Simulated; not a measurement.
# EuPdAs: which moments are parallel?

EuPdAs in the hexagonal space group P6₃/mmc. Collinear spins, PBEsol+U. Arrows show the moments; their direction in space is only a way to draw them. Other atoms are drawn small. Thin lines mark a cell that repeats in the calculation.

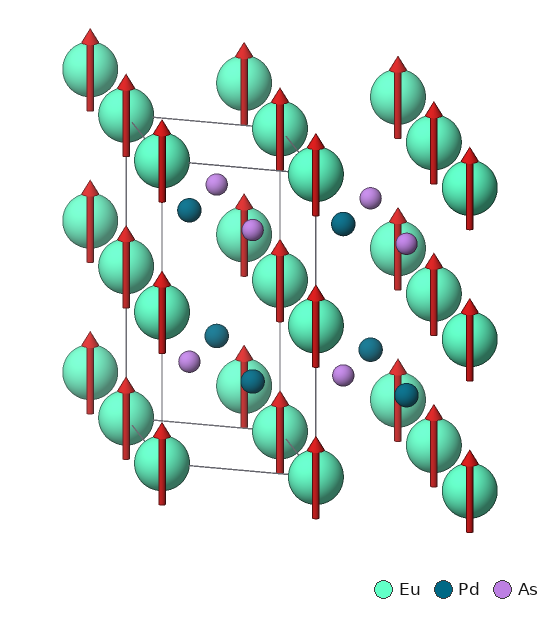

The Eu atoms carry 6.92 μB each, as the program attributes them to the atoms. All Eu moments point the same way: the order is ferromagnetic. One run doesn't tell whether another order has a lower energy.

Run time: 30 s on 4 threads of Arm Neoverse V1, shared host (SCF, PBEsol+U, spin-polarised, EuAsPd, 6 atoms, k-mesh 10×10×6, cutoff 420 eV).
